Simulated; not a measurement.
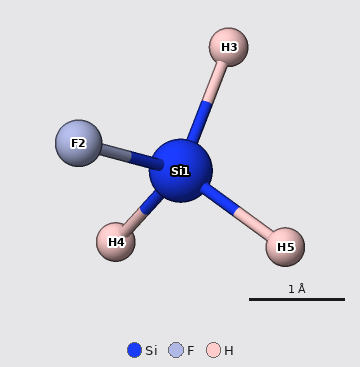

**Figure 1.** The starting structure (ball-and-stick view, seen at a tilt; atoms are numbered from 1 in the order of the input). Bond lengths as drawn: F–Si 1.60 Å and H–Si 1.48 Å.

Geometry relaxation, with input and output: SiH$_{3}$F

System: SiH$_{3}$F.
Method: RKS PBE0-D4/def2-TZVP.

Figures and captions count atoms from 1; the log counts them from 0 in places.

**What the program printed**
```
Functional definition: PBE0
  name "PBE0"
  cite "Adamo & Barone, J. Chem. Phys. 110, 6158 (1999) doi:10.1063/1.478522"
  cite "Perdew, Burke & Ernzerhof, Phys. Rev. Lett. 77, 3865 (1996) doi:10.1103/PhysRevLett.77.3865"
  parent pbe
  parameter a = 0.25
  parameter kappa = 0.804
  parameter beta = 0.06672455060314922
  exchange = (1 - a)*pbe_x(kappa = kappa, mu = beta*pi^2/3) + a*exact_x
  correlation = pbe_c(beta = beta)
556 factors; their error is unknown
mean field evaluation 1: about -10638.8716 eV, gradient 3.0e1 eV
mean field evaluation 2: about -10637.2485 eV, gradient 4.6e1 eV
mean field evaluation 4: about -10640.1050 eV, gradient 4.5e-1 eV
mean field evaluation 8: about -10640.1491 eV, gradient 3.5e-3 eV
mean field -10640.14912861 eV, -391.0182683245 hartree, gradient 4.4e-5 eV, S^2 0.000000; 0 other end points of the search recorded, 0 dependent functions left out
the calculation of the forces begins
reference -10640.14915303 eV, -391.0182692217 hartree; 13, 13 occupied and 73, 73 virtual orbitals, 556 factors
relax step   1: F+E_penalty+E_count = -10640.18756038 eV  Δ(F+E_penalty+E_count) = +0.000e0 eV  max|allowed force component| = 1.828e-1 eV/Å  Δτ_max = 0.0000 Å  (20 SCF iters, accepted)
these checks for a lower state are left out or cut short: starts, cluster_reference, orbital_swaps, neighbouring_geometries, increment
556 factors; their error is unknown
mean field evaluation 16: about -10640.1495 eV, gradient 2.2e-5 eV
mean field -10640.14953201 eV, -391.0182831490 hartree, gradient 1.8e-5 eV, S^2 0.000000; 0 other end points of the search recorded, 0 dependent functions left out
the calculation of the forces begins
reference -10640.14955643 eV, -391.0182840462 hartree; 13, 13 occupied and 73, 73 virtual orbitals, 556 factors
relax step   2: F+E_penalty+E_count = -10640.18797072 eV  Δ(F+E_penalty+E_count) = -4.103e-4 eV  max|allowed force component| = 9.175e-2 eV/Å  Δτ_max = 0.0039 Å  (25 SCF iters, accepted)
these checks for a lower state are left out or cut short: starts, cluster_reference, orbital_swaps, neighbouring_geometries, increment
556 factors; their error is unknown
mean field -10640.14928658 eV, -391.0182741295 hartree, gradient 1.8e-5 eV, S^2 0.000000; 0 other end points of the search recorded, 0 dependent functions left out
the calculation of the forces begins
reference -10640.14931097 eV, -391.0182750261 hartree; 13, 13 occupied and 73, 73 virtual orbitals, 556 factors
relax step   3: F+E_penalty+E_count = -10640.18773345 eV  Δ(F+E_penalty+E_count) = +2.373e-4 eV  max|allowed force component| = 1.240e-1 eV/Å  Δτ_max = 0.0066 Å  (25 SCF iters, rejected (line search))
these checks for a lower state are left out or cut short: starts, cluster_reference, orbital_swaps, neighbouring_geometries, increment
556 factors; their error is unknown
mean field evaluation 32: about -10640.1497 eV, gradient 1.4e-5 eV
mean field -10640.14967660 eV, -391.0182884626 hartree, gradient 1.4e-5 eV, S^2 0.000000; 0 other end points of the search recorded, 0 dependent functions left out
the calculation of the forces begins
reference -10640.14970101 eV, -391.0182893597 hartree; 13, 13 occupied and 73, 73 virtual orbitals, 556 factors
relax step   4: F+E_penalty+E_count = -10640.18812279 eV  Δ(F+E_penalty+E_count) = -1.521e-4 eV  max|allowed force component| = 2.213e-3 eV/Å  Δτ_max = 0.0017 Å  (20 SCF iters, accepted)
```

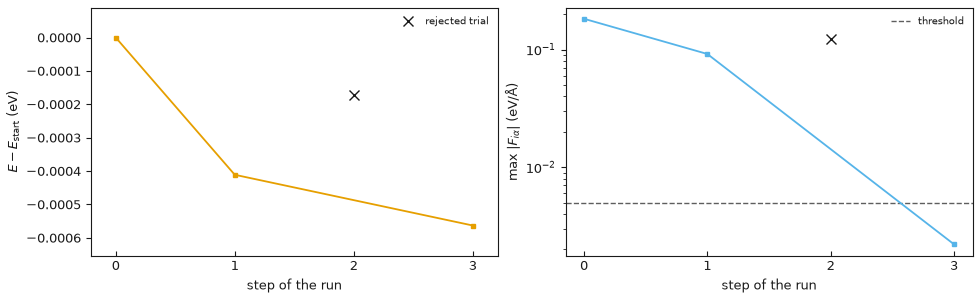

**Figure 2.** Progress of the relaxation, step by step (the first geometry is step 0 here and step 1 in the log). Over 3 geometry steps the energy falls by 0.001 eV. The largest force component goes from 0.18 to 0.0022 eV/Å. The line search rejected the trial step at point 2 (counted from 0) and went back. The atom that moves furthest after the best rigid fit is Si1 (0.005 Å). By element the largest moves are Si 0.005 Å, H 0.005 Å, F 0.004 Å. Among the contacts that change: Si1–F2 1.604 → 1.600 Å. (Atoms are counted from 1 in the order of the input.)

```
556 factors; their error is unknown
mean field -10640.14967660 eV, -391.0182884626 hartree, gradient 1.4e-5 eV, S^2 0.000000; 1 other end points of the search recorded, 0 dependent functions left out
the calculation of the forces begins
reference -10640.14970101 eV, -391.0182893597 hartree; 13, 13 occupied and 73, 73 virtual orbitals, 556 factors
Total energy: -10640.18814720 eV, -391.0197022312 hartree
Atom 0 at    -0.302714     0.209989    -1.777331 Å, force     0.000467     0.000173     0.000485 eV/Å
Atom 1 at     1.098055     0.534559    -1.075786 Å, force    -0.000611    -0.000248    -0.000486 eV/Å
Atom 2 at    -0.763698    -1.116949    -1.305869 Å, force    -0.000381    -0.000045     0.000936 eV/Å
Atom 3 at    -0.097809     0.198874    -3.244697 Å, force     0.001295    -0.000066    -0.002213 eV/Å
Atom 4 at    -1.270852     1.264479    -1.394927 Å, force    -0.000771     0.000186     0.001278 eV/Å
Dipole moment:    -0.231352    -0.053630    -0.115791 e Å
```

**Trajectory as extended XYZ (Å, eV, eV/Å), 4 frames, from step=1 to step=4**
```
5
Properties=species:S:1:pos:R:3:forces:R:3 step=1 energy=-10640.18756
Si   -0.3075    0.2085   -1.7772    0.1828   0.0521   0.0319
F     1.0995    0.5349   -1.0790   -0.1248  -0.0306  -0.0378
H    -0.7640   -1.1186   -1.3046   -0.0144  -0.0089   0.0037
H    -0.0937    0.2002   -3.2436   -0.0281  -0.0092  -0.0013
H    -1.2714    1.2659   -1.3942   -0.0154  -0.0034   0.0036
5
Properties=species:S:1:pos:R:3:forces:R:3 step=2 energy=-10640.18797
Si   -0.3040    0.2098   -1.7783    0.0918   0.0214   0.0424
F     1.0996    0.5349   -1.0761   -0.0820  -0.0187  -0.0383
H    -0.7647   -1.1163   -1.3052   -0.0009  -0.0073  -0.0016
H    -0.0962    0.1989   -3.2454   -0.0067  -0.0003   0.0013
H    -1.2716    1.2637   -1.3937   -0.0021   0.0048  -0.0038
5
Properties=species:S:1:pos:R:3:forces:R:3 step=3 energy=-10640.18773 accepted=F
Si   -0.3040    0.2097   -1.7780   -0.0679  -0.0157  -0.0341
F     1.0935    0.5335   -1.0783    0.1240   0.0287   0.0623
H    -0.7619   -1.1163   -1.3048   -0.0193  -0.0206  -0.0006
H    -0.0956    0.1993   -3.2438   -0.0109  -0.0033  -0.0258
H    -1.2690    1.2647   -1.3937   -0.0260   0.0108  -0.0018
5
Properties=species:S:1:pos:R:3:forces:R:3 step=4 energy=-10640.18812
Si   -0.3027    0.2100   -1.7773    0.0005   0.0002   0.0005
F     1.0981    0.5346   -1.0758   -0.0006  -0.0002  -0.0005
H    -0.7637   -1.1169   -1.3059   -0.0004   0.0000   0.0009
H    -0.0978    0.1989   -3.2447    0.0013  -0.0001  -0.0022
H    -1.2709    1.2645   -1.3949   -0.0008   0.0002   0.0013
```

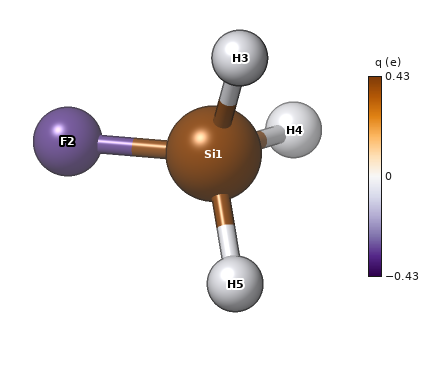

**Figure 3.** Mulliken charges, as the colour of each atom (ball-and-stick view, seen at a tilt; atoms are numbered from 1 in the order of the input; Mulliken charges depend strongly on the basis). By element: Si +0.41, F −0.32 and H −0.03 e.

This output came from the following input.

**Input file**
```yaml
crystal:
  periodic: [false, false, false]
  atoms:
    - {symbol: Si, position_ang: [-0.307521, 0.208496, -1.777227]}
    - {symbol: F, position_ang: [1.099507, 0.534943, -1.078982]}
    - {symbol: H, position_ang: [-0.763963, -1.118553, -1.304616]}
    - {symbol: H, position_ang: [-0.093659, 0.200213, -3.243574]}
    - {symbol: H, position_ang: [-1.271382, 1.265853, -1.394210]}
basis:
  gaussian: {orbitals: def2-TZVP}
hamiltonian: {xc: pbe0, dispersion: d4}
relax: {f_tol: 0.005, max_steps: 200}
```

Launch command:
```bash
dft run in.yaml --threads 4 --pin off --events-out ev --progress --plain --max-ram 9574MiB
```

**Key numbers**

```tsv
quantity	value
outcome	converged
total energy	−10640.1881 eV
mean-field energy	−10640.1497 eV
dispersion energy	−0.0384 eV
SCF solution under orbital rotations	stable
largest force (length of the vector) at the end	0.003 eV/Å
dipole moment	1.27 D
hardware	4 threads of Intel Xeon @ 2.50GHz, 31 GiB of memory available, shared host
wall time	2.6 s (CPU time 8.1 s)
peak memory	0.48 GiB
```
